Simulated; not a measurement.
# N_i (7-fold void) in Be3N2 (P6_3/mmc), charge −1, part 2 of 2

One charge state (−1) of a self-interstitial in Be3N2 (P6_3/mmc), run in a cell of 120 host atoms with 1 N put in.

Plane-wave PAW DFT, PBEsol; relaxation and single points of a defect supercell at fixed charge in a uniform background.

So far: Starting point; Relaxation, PBEsol.

## Step 2: Relaxation, PBEsol (continued)

Level of this step: plane-wave PAW DFT, PBEsol; relaxation of all atoms of a defect supercell at fixed charge in a uniform background.

The steps of the relaxation:

| step | energy less that of the first step (eV) | largest force component (eV/Å) |
| --- | --- | --- |
| 1 | 0.0000 | 5.7210 |
| 2 | -3.9816 | 3.8858 |
| 3 | -6.4127 | 1.2834 |
| 4 | -7.0686 | 1.1825 |
| 5 | -7.4913 | 0.4606 |
| 6 | -7.6456 | 0.2734 |
| 7 | -7.6773 | 0.5733 |
| 8 | -7.7230 | 0.1906 |
| 9 | -7.6969 | 0.2948 |
| 10 | -7.7378 | 0.1283 |
| 11 | -7.6298 | 0.6498 |
| 12 | -7.7422 | 0.0576 |
| 13 | -7.7322 | 0.2873 |
| 14 | -7.7440 | 0.0310 |
| 15 | -7.7434 | 0.0651 |
| 16 | -7.7450 | 0.0166 |

Relaxation steps 9, 11, 13, 15 were tried and not accepted.

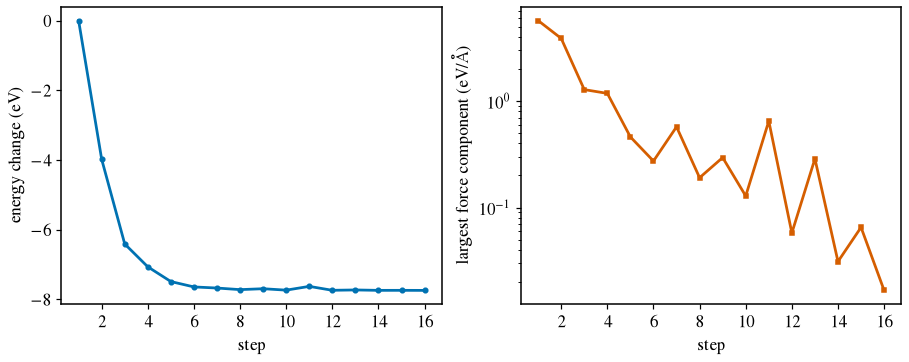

Energy and largest force along the relaxation.

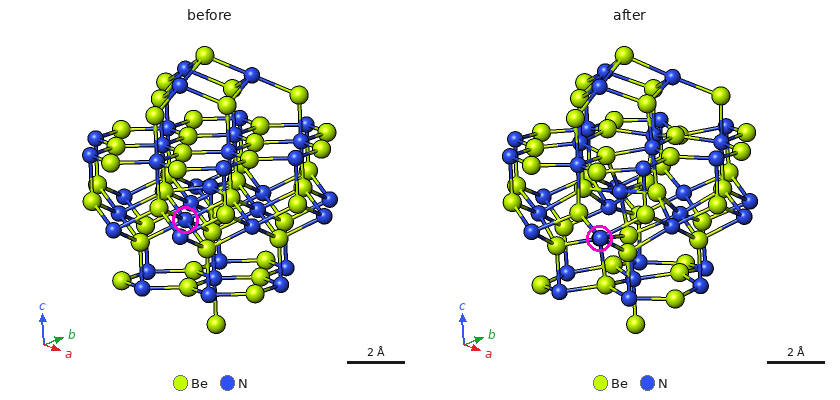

Before and after: the atoms that start within 5 Å of the centre. N109, which moves most, is ringed if it is among them.

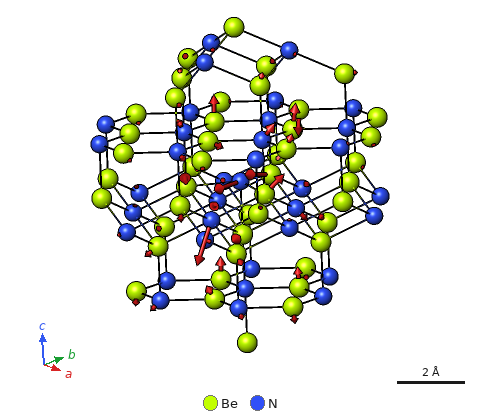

Displacements in the relaxation from the typed sites near the centre, exaggerated, the mean shift taken out; the longest in the cell stands for 0.66 Å.

The atoms that moved most (Å, from the sites as typed, ahead of the random displacement, the mean shift of all atoms taken out):

| atom | dx | dy | dz | length |
| --- | --- | --- | --- | --- |
| N109 | 0.318 | -0.195 | -0.548 | 0.663 |
| N121 | 0.559 | -0.313 | 0.002 | 0.641 |
| Be91 | 0.456 | -0.296 | 0.104 | 0.554 |
| Be92 | -0.014 | 0.230 | 0.223 | 0.320 |
| Be33 | -0.307 | -0.037 | 0.080 | 0.320 |
| Be45 | -0.050 | 0.002 | 0.294 | 0.298 |
| Be104 | -0.002 | 0.045 | 0.293 | 0.297 |
| Be73 | 0.036 | -0.014 | -0.290 | 0.292 |

The largest force component ends at 0.0166 eV/Å, within the tolerance of 0.02 eV/Å. The energy fell by 7.74 eV, counted from the randomly displaced start.

Neighbours of N121 at the end:

| atom | distance (Å) |
| --- | --- |
| Be92 | 1.606 |
| Be33 | 1.615 |
| Be97 | 1.711 |
| Be103 | 1.716 |
| Be91 | 1.736 |
| N109 | 1.978 |
| N57 | 2.250 |
| N116 | 2.348 |
| N110 | 2.353 |

## Step 3: Single point on the relaxed structure

The relaxed structure is kept and the sampling changed to a 2×2×2 shifted mesh. This run also reports how far each state near the gap is spread, and the spin density at the nuclei.

The sampling is now a 2×2×2 shifted mesh.

qm1_M2.point/input.yaml reads:

```yaml
crystal:
  checkpoint: "../qm1_M2.relax.run"
  host: checkpoint
total_charge: -1
basis:
  ecutwfc: 420
  xc_grid: 2
hamiltonian:
  xc: pbesol
kpoints:
  mp_grid: { grid: [2, 2, 2], shift: [0.5, 0.5, 0.5] }
magnetization:
  spin_polarized: true
  initial_magnetization: 2
  spin_locking: { lock_magnetization: hard }
scf:
  occupations: { method: fermi_dirac, width: 0.01 }
  max_iter: 60
output:
  forces: true
  eigenvalues: true
  charged_corrections:
    epsilon: [4.54, 4.54, 5.47]
    static_epsilon: [11.71, 11.71, 32.82]
    defect_position: [0.5, 0.666667, 0.09025]
  eigenstates: { localisation: true }
  populations: true
  efg: {}
  band_densities: [{ bands: [v1, v1] }, { bands: [c1, c1] }]
  write_density: true
  write_potential: true
  volumetric_format: npy
checkpoint:
  read: "../qm1_M2.relax.run"
  write: "../qm1_M2.point.run"
  compress: false
  write_wavefunctions: false
  write_every: 100000
```

Command:

```sh
$ dft run input.yaml --threads 4 --pin off --max-ram 7536MiB --backend cpu --events-out ev --progress --plain --runs-dir out
```

Numbers of over 12 decimals in the logs are rounded to 6 here.

The program printed:

```text
[...]
crystal.checkpoint: the structure is that of <dir>, a `relax` run, at its step 16: its result, under pbesol at a charge of -1 e; 121 atoms read, 0 with a starting moment; crystal.structure_sha256 for this input is
[...]
Crystal: 121 atoms, lattice volume = 812.349 Å³
Basis set: ecut = 420 eV, 15933 PW (Γ), exchange–correlation on 144×144×144 points (8 copies of the dense FFT grid, shifted against one another)
Bands: 317, of which v1, the nominal top of the filled ones, is band 195 counted from 1 (194 counted from 0)
Symmetry: 1 space group operations
[...]
k-points: 4 of 8 (time reversal used)
[...]
Stability of the state it starts from, as read at its close in the collinear treatment: not read negative (Ritz values of 1 − χ₀K, real part plus size of imaginary part, from 1.1 to 1.4, by its mixing steps under no symmetry); [...]
Starting moments: Σ|m| = 2 μB on 121 of 121 sites; this step starts from the density that it was given
[...]
iter 1 solved again at ethr=4.39e-7 eV; its pass at ethr=3.10e-3 eV (dr2=1.71e-3 eV) is discarded
[...]
SCF iter   7: F=-25168.348976 eV  HF=-25168.348976 eV  |F-HF|=1.05e-9  |Δ(HF+E_count)|=   1.30e-9  Δρ=3.67e-7 (↑3.50e-7 ↓3.67e-7)  dr2=2.39e-9  dr2_m=3.51e-10  M=2.000 μB ∫|m|=2.079 μB  ethr=5.88e-12  ⟨swp⟩=6.0  Hψ=9887  notcnv=0
SCF 1 converged in 7 iterations: F = -25168.348976 eV  dr2 = 2.39e-9
[...]
SCF converged after 7 iterations
[...]
Magnetization: 2.0000 μB (196.0000 up, 194.0000 down)
Absolute magnetization: 2.0819 μB (∫|ρ↑−ρ↓|, with the PAW one-centre terms)
[...]
Per-site moments (μB) at R_I (Å): [(0.000494187, 0.689826), (0.000335675, 0.687653), (0.000243957, 0.688101), [... 118 left out ...]
Free energy (F): -25168.348976 eV
[...]
Internal energy: -25168.348976 eV  (E = F + TS)
E sigma→0 (E₀):  -25168.348976 eV
Fermi energy:    9.130680 (↑ 10.757169, ↓ 8.382851) eV
[...]
--- Forces (eV/Å), atoms counted from 1 ---
  atom   1  Be     0.00228178    -0.00074435    -0.00346231
  atom   2  Be     0.00514394    -0.00467791     0.00536706
  [... 30 atoms left out ...]
  atom  33  Be    -0.01111997    -0.01646550     0.01238826
  [... 17 atoms left out ...]
  atom  51  N      0.00940500    -0.01119508    -0.01019132
  [... 5 atoms left out ...]
  atom  57  N     -0.03248213    -0.00346432    -0.02362696
  [... 33 atoms left out ...]
  atom  91  Be     0.00232337    -0.01054354    -0.00333476
  atom  92  Be     0.01538603    -0.00301378     0.00154602
  [... 4 atoms left out ...]
  atom  97  Be     0.00128503    -0.02834703     0.00110252
  [... 5 atoms left out ...]
  atom 103  Be     0.01827715     0.01927677    -0.03844614
  [... 6 atoms left out ...]
  atom 110  N      0.00438464    -0.00307314     0.01815975
  [... 4 atoms left out ...]
  atom 115  N      0.00508506     0.01783389     0.00091477
  [... 5 atoms left out ...]
  atom 121  N      0.02231164     0.01380439     0.03734688
  max |Σ_I F_I| component: 4.99e-6 eV/Å
--- PAW observables at the nuclei: V_zz in 10²¹ V/m², potentials from the cell's mean, atoms counted from 1 ---
  [... 64 lines on atoms farther from the defect left out ...]
  atom  33  Be V_zz =    +0.396035   η = 0.3457   by run symmetry: allowed
            electrostatic potential = -244.168197 V   contact ρ = 235.784643 e/Å³   contact ρ_s (e/Å³): all electrons -0.005250, valence -0.000101
  [... 34 lines on atoms farther from the defect left out ...]
  atom  51  N  V_zz =    -1.725113   η = 0.2480   by run symmetry: allowed
[...]
atom  57  N  V_zz =    +2.650423   η = 0.9929   by run symmetry: allowed
[...]
atom  91  Be V_zz =    -0.362291   η = 0.3198   by run symmetry: allowed
[...]
atom  92  Be V_zz =    +0.652815   η = 0.1477   by run symmetry: allowed
[...]
atom  97  Be V_zz =    -0.760889   η = 0.8402   by run symmetry: allowed
[...]
atom 103  Be V_zz =    +0.698251   η = 0.3785   by run symmetry: allowed
[...]
atom 110  N  V_zz =    +0.767727   η = 0.9793   by run symmetry: allowed
[...]
atom 115  N  V_zz =    +2.014829   η = 0.3297   by run symmetry: allowed
[...]
atom 121  N  V_zz =    -5.619374   η = 0.4267   by run symmetry: allowed
[...]
F Makov-Payne    = n/a  (the rows are of the electrons' constant alone; dft place-levels tells what screens the charge)
[...]
--- Band table (eV; the first three rows and the last of 8) ---
[...]
[... further k-points left out ...]
--- Löwdin populations: 121 sites ---
  site symbol       q [e]    m [muB]
     0     Be      0.5230     0.0001
     1     Be      0.5199    -0.0000
  [... 30 atoms left out ...]
    32     Be      0.4959    -0.0041
  [... 17 atoms left out ...]
    50      N      6.8163     0.0032
  [... 5 atoms left out ...]
    56      N      6.7145     0.2672
  [... 33 atoms left out ...]
    90     Be      0.4997    -0.0002
    91     Be      0.4963    -0.0034
  [... 4 atoms left out ...]
    96     Be      0.4902    -0.0063
  [... 5 atoms left out ...]
   102     Be      0.4941    -0.0029
  [... 6 atoms left out ...]
   109      N      6.7254     0.1532
  [... 4 atoms left out ...]
   114      N      6.8353     0.0272
  [... 5 atoms left out ...]
   120      N      6.4718     0.7765
  spilling = 0.048696 (of n_electrons = 390.000000)
--- Band densities, each state counted as filled ---
  window                                       electrons  max residual (eV)  cut levels
  bands: [v1, v1]                    1.000000 + 1.000000             2.2e-4           0
  bands: [c1, c1]                    1.000000 + 1.000000             1.8e-4           0
```

It took 3.7 min on 4 threads of Arm Neoverse V2, shared host; peak memory 5.2 GiB.

In the SCF lines HF is the Harris–Foulkes energy and dr2 the Hartree energy of the density residual, in eV; the loop may stop once dr2 is under the threshold and the program's other checks hold. Hψ counts applications of the Hamiltonian.

Under PBEsol at a 2×2×2 shifted mesh the largest force component on this structure is 0.04 eV/Å.

States next to the filling edge at the first k-point, on the run's own zero (eigenstates.tsv). The participation number counts the atoms that a state is spread over, of 121; bands count from 0.

| spin | band | energy (eV) | occupation | participation | largest share on | share |
| --- | --- | --- | --- | --- | --- | --- |
| down | 188 | 7.448 | 1.00 | 67.3 | N27 | 0.03 |
| down | 189 | 7.475 | 1.00 | 57.9 | N118 | 0.04 |
| down | 190 | 7.527 | 1.00 | 55.2 | N86 | 0.04 |
| down | 191 | 7.617 | 1.00 | 38.0 | N30 | 0.10 |
| down | 192 | 7.831 | 1.00 | 59.3 | N119 | 0.05 |
| down | 193 | 8.044 | 1.00 | 11.8 | N121 | 0.19 |
| down | 194 | 8.673 | 0.00 | 8.0 | N121 | 0.27 |
| down | 195 | 10.681 | 0.00 | 5.1 | N109 | 0.32 |
| down | 196 | 12.321 | 0.00 | 98.2 | Be70 | 0.02 |
| down | 197 | 12.440 | 0.00 | 88.6 | Be13 | 0.03 |
| down | 198 | 12.543 | 0.00 | 87.7 | Be14 | 0.02 |
| up | 190 | 7.489 | 1.00 | 54.0 | N86 | 0.06 |
| up | 191 | 7.569 | 1.00 | 41.1 | N30 | 0.09 |
| up | 192 | 7.794 | 1.00 | 57.5 | N119 | 0.05 |
| up | 193 | 7.856 | 1.00 | 16.7 | N116 | 0.15 |
| up | 194 | 7.997 | 1.00 | 12.4 | N121 | 0.20 |
| up | 195 | 9.589 | 1.00 | 4.7 | N109 | 0.34 |
| up | 196 | 12.310 | 0.00 | 98.6 | Be43 | 0.02 |
| up | 197 | 12.425 | 0.00 | 90.3 | Be13 | 0.03 |
| up | 198 | 12.526 | 0.00 | 88.2 | Be14 | 0.02 |
| up | 199 | 12.978 | 0.00 | 77.8 | Be15 | 0.03 |
| up | 200 | 13.014 | 0.00 | 83.1 | Be44 | 0.03 |

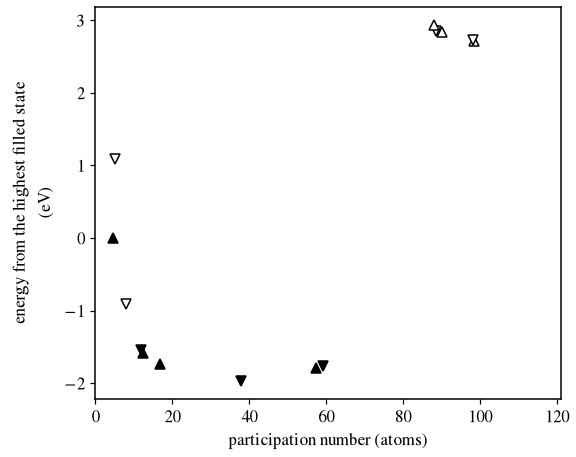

States next to the filling edge at the first k-point: energy against spread. Filled marks are occupied, open marks empty; triangles up and down are the spins.

Under PBEsol at the first k-point of a 2×2×2 shifted mesh, the highest filled state is spin up, spread over 5 of 121 atoms, and the lowest empty one, 0.92 eV below it, is spin down, spread over 8 of 121 atoms.

Löwdin populations of the atoms near the centre, and their excess over far atoms of the same element, which can also hold differences between inequivalent host sites (the log counts sites from 0):

| atom | distance from the centre (Å) | electrons | excess |
| --- | --- | --- | --- |
| N121 | 0.64 | 6.472 | -0.361 |
| Be91 | 1.09 | 0.500 | -0.020 |
| Be97 | 1.69 | 0.490 | -0.030 |
| Be33 | 1.70 | 0.496 | -0.024 |
| Be92 | 1.76 | 0.496 | -0.024 |
| N110 | 2.01 | 6.725 | -0.108 |
| N51 | 2.08 | 6.816 | -0.017 |
| Be103 | 2.12 | 0.494 | -0.026 |

The largest moments in the atoms' spheres: N121 0.50, N109 0.33, N57 0.17, N110 0.11, N119 0.03, N115 0.02 μB.

Contact couplings A = (2/3) μ0 ge μB gN μN ρs / (2S h), for each element's most abundant magnetic isotope:

| atom | isotope | distance from the centre (Å) | contact spin density (e/Å³) | A (MHz) |
| --- | --- | --- | --- | --- |
| N109 | 14N | 2.47 | 1.13 | 27.1 |
| N121 | 14N | 0.64 | 0.957 | 22.9 |
| N57 | 14N | 2.37 | 0.447 | 10.7 |
| N110 | 14N | 2.01 | 0.384 | 9.2 |
| N119 | 14N | 4.46 | 0.117 | 2.8 |
| Be103 | 9Be | 2.12 | -0.0462 | 2.2 |
| N115 | 14N | 2.25 | 0.0858 | 2.1 |
| N30 | 14N | 4.47 | 0.0843 | 2.0 |
| Be91 | 9Be | 1.09 | 0.0380 | -1.8 |
| N118 | 14N | 3.30 | 0.0676 | 1.6 |

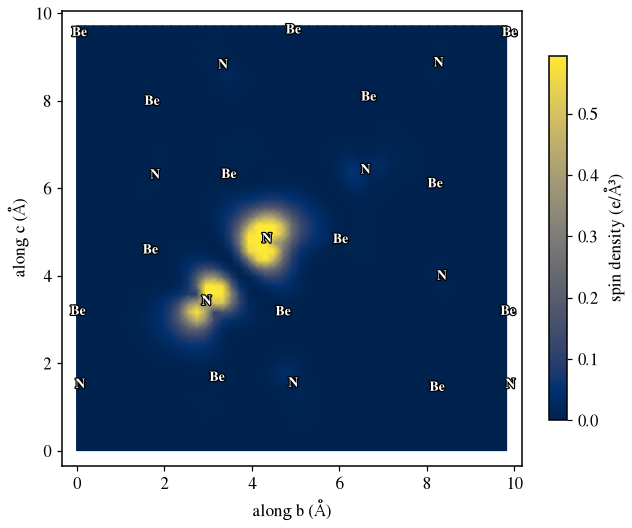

Spin density in the bc plane at fractional x = 0.500, through the centre, with atoms of Be and N within 0.45 Å of it.

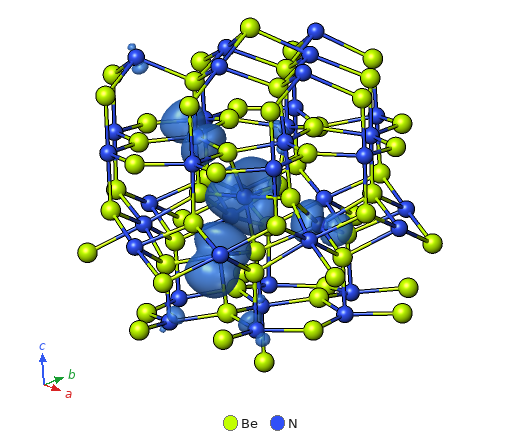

Surface of spin density = 0.031 e/Å³, which holds about 70 % of the integral of its size. Atoms within 5.5 Å of the centre are drawn.

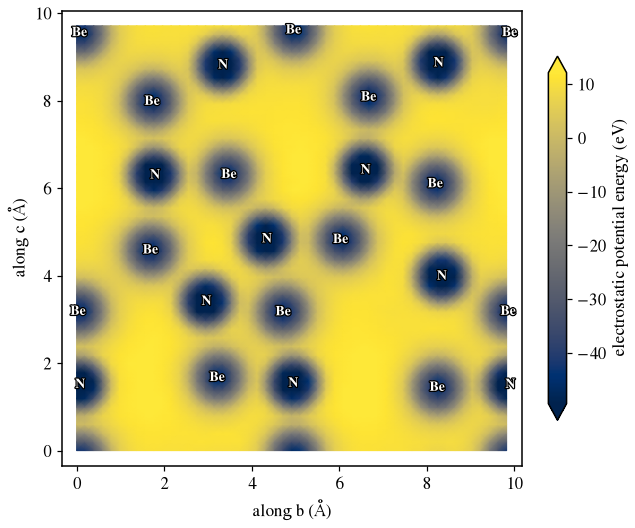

Electrostatic potential energy in the bc plane at fractional x = 0.500, through the centre, with atoms of Be and N within 0.45 Å of it. With pseudopotentials it is smooth inside the atoms' cores, unlike the true potential.

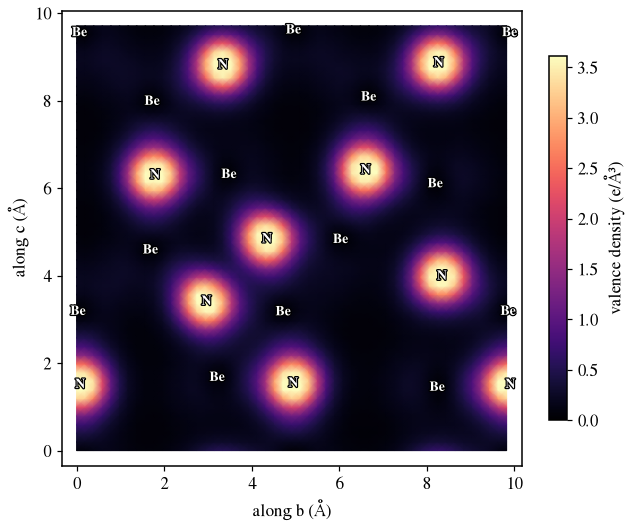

Valence density in the bc plane at fractional x = 0.500, through the centre, with atoms of Be and N within 0.45 Å of it. It is the smooth field of the valence electrons, not physical close to the nuclei.

From the caveats of place-levels on the PBEsol run of this state at a 2×2×2 shifted mesh, each cut to its opening words:

- charge −1 (2 μB): the far atoms show a dipole or second moment of the defect's charge, for which the correction takes or leaves out 2.562 eV: further moments aren't read, and [...]
- charge −1 (2 μB): its displacements don't fall off away from the defect: farther atoms stand 0.037 Å off the host's places
- charge −1 (2 μB): its moments are held at its close (magnetization.spin_locking), by a field of 0.463 eV a Bohr magneton, and its energy and levels are of the state that this [...]

## Step 4: Summary of results

```
charge                                                                 : −1
total moment                                                           : 2.00 μB, locked in the input
energy over the lowest state of this charge, uncorrected               : 4.30 eV
energy gained in the first finished relaxation of this state as set up : 7.74 eV, from the start as set up
largest displacement from the places given at the start                : 0.66 Å
neighbours of N121                                                     : Be 1.61, Be 1.62, Be 1.71, Be 1.72, Be 1.74, N 1.98 Å
correction by place-levels, image charge and alignment (PBEsol)        : 0.10 eV
highest filled state at the first k-point                              : spin up, spread over 5 of 121 atoms
lowest empty state at the first k-point                                : 0.92 eV below it, spin down, spread over 8 of 121 atoms
largest moment in an atom's sphere                                     : 0.50 μB on N121
largest contact hyperfine coupling                                     : 27 MHz (14N, N109)
```

At charge −1 the cell relaxes by 7.74 eV from its start (a figure that depends in part on that start) in its first finished relaxation; after the last one (PBEsol) atoms stand up to 0.66 Å from the places given at the start; at the first k-point the highest filled state is spread over 5 of 121 atoms and the lowest empty one lies 0.92 eV below it. place-levels (PBEsol) holds charge −1 at 0 μB (lowest) and 2 μB (4.37 eV over the lowest), and puts (0/−1) at 0.82 eV and (−1/−2) at 5.27 eV (no change of the lowest state) above the valence top, with a gap of 3.25 eV. Another run of this charge, with another spin or start, lies 4.30 eV lower under PBEsol at a 2×2×2 shifted mesh, so this is not the ground state. The energy fell by 7.745 eV from the randomly displaced start; against the sites as typed, N109 ends farthest off, by 0.66 Å, once the mean shift is taken out. N121 ends 0.64 Å from where it was put, so the defect's name tells the start alone. What this leaves open: PBEsol makes the gap too small and tends to spread out bound carriers.

[Logs are printed without paths, hosts, clocks, repeated set-up lines and the standing remarks that a program may print on its own settings, such as how far it seeks lower states.]

[Hosts, paths, dates, database ids (printed as entryN), source tags and the programs' standing remarks are cut or masked in the printed files.]

[A defect's name tells the site on which it was built; relaxed atoms can leave that site.]

[For some hosts the program warned that the k-mesh of the response run may be too coarse for force constants and the static dielectric constant; such warnings are not shown here.]
